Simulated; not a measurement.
# MoS2 (model structure) sheet: optical absorption, part 2 of 2

Wanted: the polarisability per area and the absorbance of a MoS2 (model structure) sheet. The cell was made here by substitution or stacking, whether or not such a phase is known.

DFT, PBE, plane-wave PAW, default files, scalar-relativistic, independent-particle optical response without local fields.

So far: The structure; Relaxation.

### 3. Ground state and bands

The self-consistent density comes first; it also tells whether there is a gap, which decides the occupations and the need for a Drude term.

This step: DFT, PBE, plane-wave PAW, default files, scalar-relativistic, ground state.

The cell differs from the one that the last finished run ended in (c 29.917 → 18.130 Å).

input.yaml

```yaml
crystal:
  lattice:
    - [3.1848245379, 2.9e-09, 0.0]
    - [-1.5924122715, 2.758138955, 0.0]
    - [0.0, 0.0, 18.13]
  atoms:
    - { symbol: Mo, position: [0.6666666667, 0.3333333333, 0.5] }
    - { symbol: S, position: [0.0, 0.0, 0.5861963041] }
    - { symbol: S, position: [0.0, 0.0, 0.4138036959] }
kpoints:
  mp_grid: { grid: [10, 10, 1] }
  band_path:
    path:
      - [0.0, 0.0, 0.0]
      - [0.5, 0.0, 0.0]
      - [0.33333333, 0.33333333, 0.0]
      - [0.0, 0.0, 0.0]
    npoints: 20
scf:
  occupations: { method: fermi_dirac, width: 0.05 }
  n_extra_bands: 7
hamiltonian:
  xc: pbe
  pseudopotentials: { kind: paw }
output:
  forces: true
  stress: true
  populations: true
  write_bands: true
  write_density: true
  write_potential: true
  elf: true
  volumetric_format: npy
```

On the command line:

```bash
> dft run input.yaml --threads 4 --pin off --max-ram 8192MiB --backend cpu --events-out ev --progress --plain --runs-dir out
```

Numbers of over 12 decimals in the logs are rounded to 6 here.

Log:

```text
[...]
Crystal: 3 atoms, lattice volume = 159.257 Å³
Basis set: ecut = 420 eV, 3121 PW (Γ), exchange–correlation on 48×48×250 points (8 copies of the dense FFT grid, shifted against one another)
Bands: 20, of which v1, the nominal top of the filled ones, is band 13 counted from 1 (12 counted from 0)
Symmetry: 12 space group operations
[...]
k-points: 14 of 100 (time reversal used)
[...]
SCF iter   1: F=—  HF=-6762.806421 eV  |F-HF|=—  |Δ(HF+E_count)|=         —  Δρ=3.17e-3  dr2=4.73e-3  ethr=1.77e-3  ⟨swp⟩=9.6  Hψ=1936  notcnv=0
[...]
SCF iter   8: F=-6762.816058 eV  HF=-6762.816058 eV  |F-HF|=1.57e-9  |Δ(HF+E_count)|=   6.85e-8  Δρ=4.30e-7  dr2=3.21e-10  ethr=7.79e-11  ⟨swp⟩=11.1  Hψ=1979  notcnv=0
SCF 1 converged in 8 iterations: F = -6762.816058 eV  dr2 = 3.21e-10
[...]
NSCF: frozen V_eff on 61 k-points
SCF converged after 8 iterations
an eigenvalue changed by more than its tolerance at an iteration that met the thresholds in force, so the SCF went on 1 time: the last check found none over its tolerance
Free energy (F): -6762.816058 eV
[...]
Internal energy: -6762.816058 eV  (E = F + TS)
E sigma→0 (E₀):  -6762.816058 eV
Fermi energy:    0.377600 eV
[...]
--- Forces (eV/Å), atoms counted from 1 ---
  atom   1  Mo     0.00000000    -0.00000000     0.00000000
  atom   2  S      0.00000000     0.00000000    -0.00209536
  atom   3  S      0.00000000     0.00000000     0.00209536
  max |Σ_I F_I| component: 9.25e-17 eV/Å
--- Stress (GPa, compression-positive) ---
       -0.006435       0.000000       0.000000
        0.000000      -0.006435       0.000000
        0.000000       0.000000      -0.006623
  P = ⅓ Tr σ = -0.0065 GPa (-0.065 kbar)
--- Band table (eV; the first three rows and the last of 14) ---
  k-point 0: bands = [... 9 lower, -2.2626, -2.0019, -2.0019, -0.4973, 2.2558, 2.2558, 2.5034, 2.5034, ... 3 higher]
  k-point 1: bands = [... 9 lower, -2.8813, -2.2291, -1.6143, -0.5773, 2.0879, 2.1340, 2.3421, 2.5052, ... 3 higher]
  k-point 2: bands = [... 9 lower, -2.7210, -2.5435, -1.6437, -0.9450, 1.7030, 2.0047, 2.1581, 3.0221, ... 3 higher]
  k-point 13: bands = [... 9 lower, -3.9544, -3.4555, -2.5222, -0.6332, 1.2960, 2.5944, 2.8860, 4.2786, ... 3 higher]
--- Löwdin populations: 3 sites ---
  site symbol       q [e]
     0     Mo     13.6628
     1      S      6.0673
     2      S      6.0673
  spilling = 0.007790 (of n_electrons = 26.000000)
```

Wall time 2.7 s (4 threads of AMD EPYC 7R43, shared host); peak memory 0.51 GiB.

The column dr2 measures how far the density is from self-consistency, as an energy; F and HF (Harris–Foulkes) agree once it is small.

Numbers from this step:

- free energy: -6762.8161 eV
- Fermi energy: 0.3776 eV
- gap by band count: 1.793 eV
- electrons: 26
- symmetry operations: 12
- gap on the path: 1.655 eV
- least direct gap on the path: 1.675 eV

There is a gap, 1.66 eV on the path, so no carriers' term is needed.

The electronic bands at the labelled points (eV, zero at the Fermi level; v1 is the highest filled band, c1 the lowest empty one):

| point | v4 | v3 | v2 | v1 | c1 | c2 | c3 | c4 |
| --- | --- | --- | --- | --- | --- | --- | --- | --- |
| Γ | -2.64 | -2.38 | -2.38 | -0.88 | 1.88 | 1.88 | 2.13 | 2.13 |
| M | -4.03 | -2.74 | -1.85 | -1.50 | 1.36 | 1.87 | 2.98 | 3.42 |
| K | -4.42 | -3.74 | -3.02 | -0.89 | 0.78 | 2.19 | 2.65 | 3.97 |
| Γ | -2.64 | -2.38 | -2.38 | -0.88 | 1.88 | 1.88 | 2.13 | 2.13 |

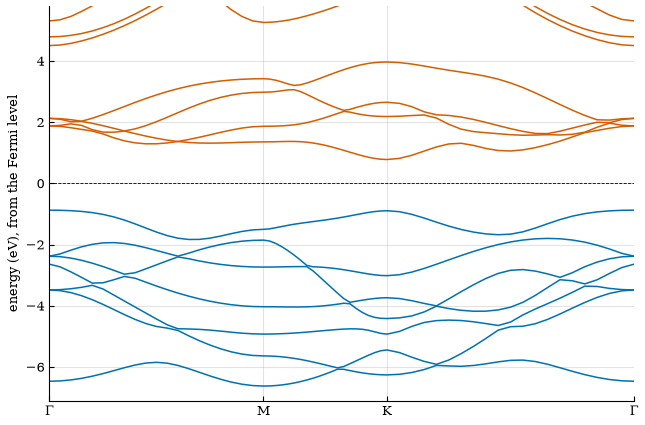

Electronic bands along the path; lines of filled and empty bands in two colours.

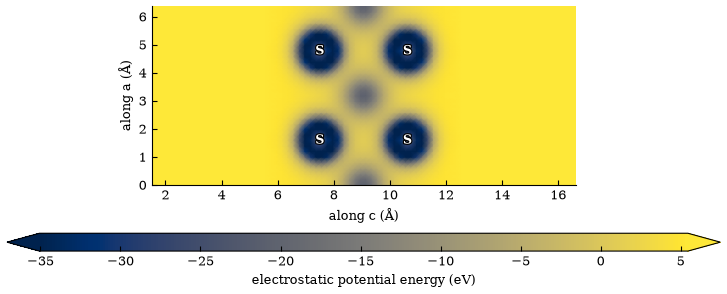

Electrostatic potential energy in the ca plane at fractional y = 0.000, with atoms of S within 0.2 Å of it. With pseudopotentials it is smooth inside the atoms' cores, unlike the true potential. The map starts off the cell's origin, so that atoms lie inside it. The far vacuum is left out of the map.

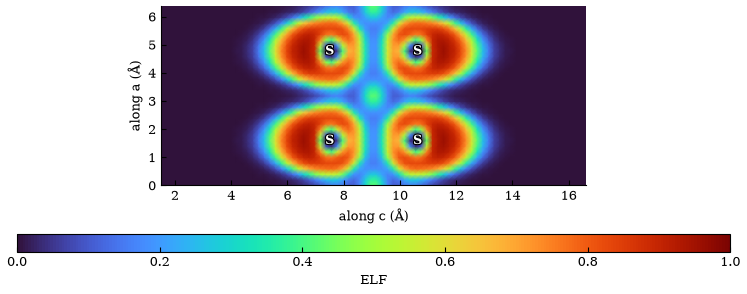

ELF in the ca plane at fractional y = 0.000, with atoms of S within 0.2 Å of it. It is the smooth field of the valence electrons, not physical close to the nuclei. The map starts off the cell's origin, so that atoms lie inside it. The far vacuum is left out of the map.

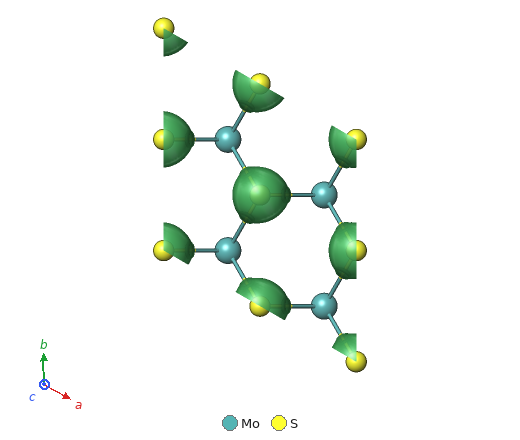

Surface of ELF = 0.85. 2×2×1 cells are drawn. Bonds to atoms that aren't drawn are left out.

### 4. Spectrum

The spectrum is a sum over vertical transitions between filled and empty bands at the fixed density, so many empty bands are needed.

This step: DFT, PBE, plane-wave PAW, default files, scalar-relativistic, independent-particle optical response without local fields.

input.yaml, the sections that differ from step 3:

```yaml
kpoints:
  mp_grid: { grid: [10, 10, 1] }
scf:
  occupations: { method: fixed }
output:
  optics:
    e_range: [0, 15]
    de: 0.05
    sigma: 0.1
    nscf_kmesh: { grid: [18, 18, 1] }
    bands: { spectra_wanted_up_to: 15 }
# crystal, hamiltonian: as in step 3
```

Log:

```text
[...]
Crystal: 3 atoms, lattice volume = 159.257 Å³
Basis set: ecut = 420 eV, 3121 PW (Γ)
Bands: 17, of which v1, the nominal top of the filled ones, is band 13 counted from 1 (12 counted from 0)
Symmetry: 12 space group operations
[...]
k-points: 14 of 100 (time reversal used)
[...]
SCF iter   1: F=—  HF=-6762.807967 eV  |F-HF|=—  |Δ(HF+E_count)|=         —  Δρ=3.15e-3  dr2=4.88e-3  ethr=1.77e-3  ⟨swp⟩=5.9  Hψ=1246  notcnv=0  defer=25
[...]
SCF iter   9: F=-6762.816222 eV  HF=-6762.816222 eV  |F-HF|=9.09e-12  |Δ(HF+E_count)|=   1.22e-9  Δρ=6.30e-8  dr2=3.49e-12  ethr=1.00e-12  ⟨swp⟩=6.1  Hψ=1349  notcnv=0
SCF 1 converged in 9 iterations: F = -6762.816222 eV  dr2 = 3.49e-12
[...]
output.optics: what the bands over the 48 summed would add to eps1, eps2 and the energy-loss function is held between a lower and an upper bound (9 Lanczos steps). eps1, eps2 and their loss function (loss_summed_bands) are given on every row as the summed bands alone make them. Along an axis, on a row where the two bounds hold the loss function to about 1 % of the greater of itself and 0.5 % of |1/eps|, its cell (loss_completed) is given, with the completed eps1 and eps2 that it is formed of (a cell that is left empty reads nan in the table and null in the record). The two bounds hold it so along every axis on all 301 rows up to 15.000 eV. [rest of the remark cut]
SCF converged after 9 iterations
Free energy (F): -6762.816222 eV
[...]
Internal energy: -6762.816222 eV  (E = F + TS)
E sigma→0 (E₀):  -6762.816222 eV
Fermi energy:    -0.497308 eV
[...]
--- Band table (eV; the first three rows and the last of 14) ---
  k-point 0: bands = [... 9 lower, -2.2626, -2.0019, -2.0019, -0.4973, 2.2558, 2.2558, 2.5034, 2.5034]
  k-point 1: bands = [... 9 lower, -2.8812, -2.2291, -1.6143, -0.5773, 2.0879, 2.1340, 2.3421, 2.5052]
  k-point 2: bands = [... 9 lower, -2.7210, -2.5435, -1.6437, -0.9449, 1.7030, 2.0047, 2.1581, 3.0221]
  k-point 13: bands = [... 9 lower, -3.9544, -3.4555, -2.5222, -0.6331, 1.2960, 2.5944, 2.8860, 4.2786]
```

The job ended after 18 s (4 threads; peak memory 0.99 GiB; 71 s of CPU time).

Read-outs, printed or worked out from the files:

* static polarisability along x: 7.335 Å
* onset (0.5 % absorbance, or the direct gap if higher): 1.675 eV
* strongest absorbance peak: 2.850 eV
* peak absorbance: 29.41 %
* least direct gap on the mesh: 1.675 eV
* bands summed: 48
* spectra valid up to: 19.41 eV
* program's estimate of the k-sum error in Im epsilon: 0.08 %
* electrons in the f-sum: 19.73

The absorbance of the free sheet, E ∥ x or y has structure finer than the step of the table below, so its rows give means over 0.5 eV, whole bins alone (the curve runs from 0 to 15 eV). Peaks (eV: height): 2.85: 29.4, 4.35: 18.8, 6.25: 16.3, 7.70: 9.85, 10.75: 18.6, 12.15: 14.5.

Absorbance of the free sheet, E ∥ x or y against photon energy; means over each step:

| photon energy (eV) | absorbance of the free sheet, E ∥ x or y (%) |
| --- | --- |
| 1.0 | 0 |
| 1.5 | 0.741 |
| 2.0 | 4.58 |
| 2.5 | 13.1 |
| 3.0 | 19.8 |
| 3.5 | 14.9 |
| 4.0 | 15.0 |
| 4.5 | 16.7 |
| 5.0 | 15.5 |
| 5.5 | 12.6 |
| 6.0 | 14.8 |
| 6.5 | 11.2 |
| 7.0 | 8.79 |
| 7.5 | 9.04 |
| 8.0 | 4.73 |
| 8.5 | 4.38 |
| 9.0 | 8.16 |
| 9.5 | 9.25 |
| 10.0 | 11.7 |
| 10.5 | 17.1 |
| 11.0 | 16.1 |
| 11.5 | 12.4 |
| 12.0 | 12.9 |
| 12.5 | 10.9 |
| 13.0 | 10.2 |
| 13.5 | 9.71 |
| 14.0 | 8.97 |
| 14.5 | 7.80 |

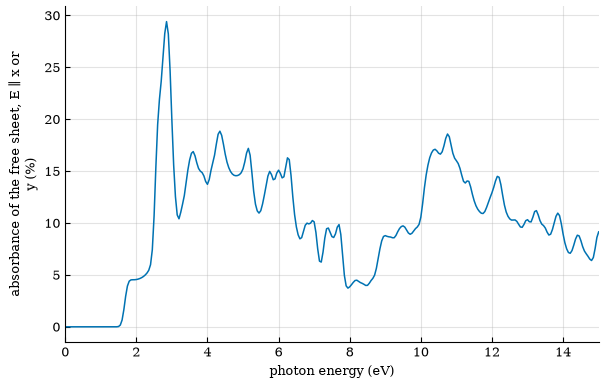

Absorbance of the free sheet, E ∥ x or y against photon energy.

The Im polarisability per area, E ∥ x or y has structure finer than the step of the table below, so its rows give means over 1 eV, whole bins alone (the curve runs from 0 to 15 eV). Peaks (eV: height): 2.9: 24.1, 3.5: 8.97.

Table of Im polarisability per area, E ∥ x or y by photon energy; means over each step:

| photon energy (eV) | Im polarisability per area, E ∥ x or y (Å) |
| --- | --- |
| 1 | 9.3e-4 |
| 2 | 3.40 |
| 3 | 12.8 |
| 4 | 7.65 |
| 5 | 5.46 |
| 6 | 4.32 |
| 7 | 2.20 |
| 8 | 1.22 |
| 9 | 1.43 |
| 10 | 2.24 |
| 11 | 2.71 |
| 12 | 1.83 |
| 13 | 1.38 |
| 14 | 1.10 |

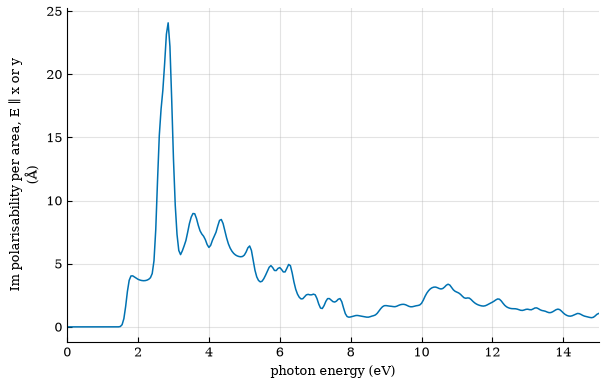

Im polarisability per area, E ∥ x or y against photon energy.

Table of Re polarisability per area, E ∥ x or y by photon energy:

| photon energy (eV) | Re polarisability per area, E ∥ x or y (Å) |
| --- | --- |
| 0 | 7.34 |
| 1 | 8.22 |
| 2 | 10.5 |
| 3 | -6.59 |
| 4 | 0.723 |
| 5 | -0.776 |
| 6 | -1.54 |
| 7 | -2.11 |
| 8 | -1.21 |
| 9 | 0.137 |
| 10 | 0.863 |
| 11 | -1.27 |
| 12 | -0.931 |
| 13 | -1.20 |
| 14 | -1.55 |
| 15 | -1.11 |

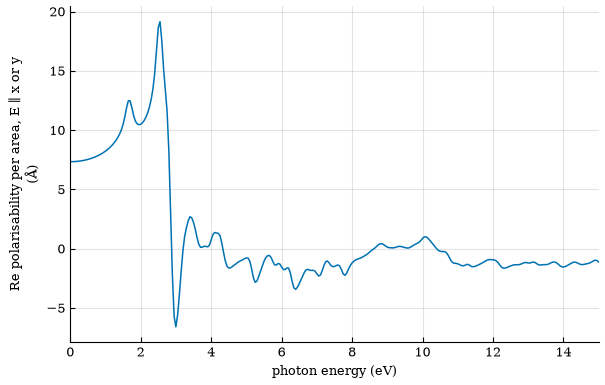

Re polarisability per area, E ∥ x or y, plotted against photon energy.

### 5. Static response with local fields

A static field by perturbation theory: the induced potential is included, and the Born charges come with it.

This step: DFT, PBE, plane-wave PAW, default files, scalar-relativistic, static field response by perturbation theory with local fields.

input.yaml, the sections that differ from step 4:

```yaml
crystal:
  lattice:
    - [3.1848245379, 2.9e-09, 0.0]
    - [-1.5924122715, 2.758138955, 0.0]
    - [0.0, 0.0, 18.13]
  atoms:
    - { symbol: Mo, position: [0.6666666667, 0.3333333333, 0.5] }
    - { symbol: S, position: [0.0, 0.0, 0.5861963041] }
    - { symbol: S, position: [0.0, 0.0, 0.4138036959] }
  periodic: [true, true, false]
dielectric: {}
# kpoints, scf, hamiltonian: as in step 4
# output: removed
```

Log:

```text
[...]
Warning: crystal.symmetry: narrowed to the stabiliser of the run's FFT grids — unitary ops 12 → 6. A dielectric: run reduces its k-points by its symmetry operations and, unless it solves one direction alone, fills in the field directions that it does not solve by them, which is exact only for operations that map its FFT grids onto themselves: under any other, a row that it fills in would bear another direction's share of the grids' error, or an atom's Born charges a like atom's. Excluded: 6 operations. The run can therefore solve more perturbations, solve them on more k-points, or both, and cost more. [rest of the remark cut]
[...]
Crystal: 3 atoms, lattice volume = 263.973 Å³
Basis set: ecut = 420 eV, 5237 PW (Γ), exchange–correlation on 48×48×432 points (8 copies of the dense FFT grid, shifted against one another)
Bands: 17, of which v1, the nominal top of the filled ones, is band 13 counted from 1 (12 counted from 0)
Symmetry: 12 space group operations
k-points: 31 of 100 (irreducible under 2 space group operations, time reversal used)
[...]
SCF iter   1: F=—  HF=-6762.806230 eV  |F-HF|=—  |Δ(HF+E_count)|=         —  Δρ=2.42e-3  dr2=4.70e-3  ethr=1.77e-3  ⟨swp⟩=7.8  Hψ=3612  notcnv=0  defer=58
[...]
SCF iter  10: F=-6762.816055 eV  HF=-6762.816055 eV  |F-HF|=3.54e-10  |Δ(HF+E_count)|=  3.07e-10  Δρ=4.25e-8  dr2=2.58e-12  ethr=1.00e-12  ⟨swp⟩=10.9  Hψ=2994  notcnv=0
SCF 1 converged in 10 iterations: F = -6762.816055 eV  dr2 = 2.58e-12
[...]
DFPT response loops at Γ: preconditioner auto → none (the input reference at scf.mixing.eps_inf says where Resta's filter doesn't serve); β = 0.50; Broyden in place of MSR1
── the response to a field inside a basis, on 12×12×1 k-points: an SCF that follows is theirs, and a resumed run solves both again ──
Bands: 14, of which v1, the nominal top of the filled ones, is band 13 counted from 1 (12 counted from 0)
k-points: 42
[...]
Eigensolver: Dense (42 Hₖ)
SCF iter   1: F=—  HF=-6762.809475 eV  |F-HF|=—  |Δ(HF+E_count)|=         —  Δρ=9.75e-5  dr2=4.47e-6  ethr=1.00e-1
[...]
SCF iter   4: F=-6762.809478 eV  HF=-6762.809478 eV  |F-HF|=1.23e-9  |Δ(HF+E_count)|=   1.54e-6  Δρ=3.40e-6  dr2=1.52e-8  ethr=4.77e-9
SCF 1 converged in 4 iterations: F = -6762.809478 eV  dr2 = 1.52e-8
[...]
SCF converged after 10 iterations
Free energy (F): -6762.816055 eV
[...]
Internal energy: -6762.816055 eV  (E = F + TS)
E sigma→0 (E₀):  -6762.816055 eV
Fermi energy:    -5.940472 eV
[...]
--- Band table (eV; the first three rows and the last of 31) ---
  k-point 0: bands = [... 9 lower, -7.7057, -7.4450, -7.4450, -5.9405, -3.1873, -3.1873, -2.9398, -2.9398]
  k-point 1: bands = [... 9 lower, -8.3244, -7.6722, -7.0575, -6.0204, -3.3552, -3.3091, -3.1010, -2.9380]
  k-point 2: bands = [... 9 lower, -8.1641, -7.9867, -7.0868, -6.3881, -3.7401, -3.4385, -3.2850, -2.4210]
  k-point 30: bands = [... 9 lower, -9.1463, -8.5992, -7.5950, -6.4518, -3.7607, -3.1464, -2.7540, -1.4294]
--- Dielectric response (ions clamped): 3 representative field directions + reference, inside a basis on a mesh of 144 k-points (Σ response iterations 15) ---
  ε∞ (high-frequency dielectric tensor):
        3.899621     0.000000     0.000000
        0.000000     3.899621     0.000000
        0.000000     0.000000     1.169408
  α∞ (the layer's polarisability for a field applied outside it; Å, Gaussian; ε∞ is over the cell's 30.051 Å):
        6.934092     0.000000     0.000000
        0.000000     6.934092     0.000000
        0.000000     0.000000     0.405119
  Born effective charges Z* (e; rows j = field, columns β = displacement):
    site 0:
        -0.99725   -0.00000    0.00000
        -0.00000   -0.99725    0.00000
         0.00000    0.00000   -0.07042
    site 1:
         0.49863    0.00000   -0.00000
         0.00000    0.49863    0.00000
        -0.00000    0.00000    0.03521
    site 2:
         0.49863    0.00000    0.00000
         0.00000    0.49863   -0.00000
        -0.00000   -0.00000    0.03521
  Z* charge neutrality: 1.169e-3 e pre-enforcement
  solved inside a basis spanned on kpoints, on 12×12×1 k-points transformed towards the longest dipole: ε∞ is read to err by 1.2e-2, Z* by 1.5e-2 e (field_mesh: kpoints solves on kpoints); Z* is corrected for what the basis lacks
```

It took 26 s on 4 threads; peak memory 1.1 GiB.

Read-outs, printed or worked out from the files:

```
static polarisability along x : 6.934 Å
```

Polarisability per area with local fields (Å):

```
6.93 0.00 0.00
0.00 6.93 0.00
0.00 0.00 0.41
```

Diagonal elements. Born, by row:

| atom | Z*xx (e) | Z*yy (e) | Z*zz (e) |
| --- | --- | --- | --- |
| Mo1 | -0.997 | -0.997 | -0.07 |
| S2 | 0.499 | 0.499 | 0.035 |
| S3 | 0.499 | 0.499 | 0.035 |

The principal values of the polarisability per area with local fields are 0.41, 6.93 and 6.93 Å.

### 6. Outcome

```
gap on the path                                                   : 1.66 eV
least direct gap on the path                                      : 1.67 eV
static polarisability along x                                     : 7.34 Å
onset (0.5 % absorbance, or the direct gap if higher)             : 1.67 eV
strongest absorbance peak                                         : 2.85 eV
peak absorbance                                                   : 29.4 %
static polarisability along x (static response with local fields) : 6.93 Å
```

**Reading.** At this level (PBE, independent particles) the MoS2 sheet has a static in-plane polarisability of 7.34 Å (6.93 Å with local fields) and absorbs 5.0 % of green light at normal incidence. The gap on the path, 1.66 eV, is indirect by a hair: the least direct gap lies 20 meV higher. Lines 0.1 eV wide carry a tail of absorption under the direct gap, past the threshold already at 1.58 eV. In the base run the highest peak of the absorbance is 29.4 % of normally incident light, at 2.85 eV (E ∥ x, up to 15 eV). With local fields and the functional's kernel the static response is 6.93 against 7.34 for independent particles (-5 %). In the base spectrum excitons and phonon-assisted transitions are missing, and so are local fields; PBE gaps are as a rule too small, which pulls the onset down and the polarisability up. In the base run ε includes the program's bounded estimate of what the bands above those summed add. In the base run the cell is 18.1 Å high, and the in-plane polarisability is (ε − 1) times that height over 4π; a run in another cell uses its own height.

[Logs are printed without paths, hosts, clocks, repeated set-up lines and the standing remarks that a program may print on its own settings, such as how far it seeks lower states.]

[Hosts, paths, dates, database ids (printed as entryN), source tags and the programs' standing remarks are cut or masked in the printed files.]
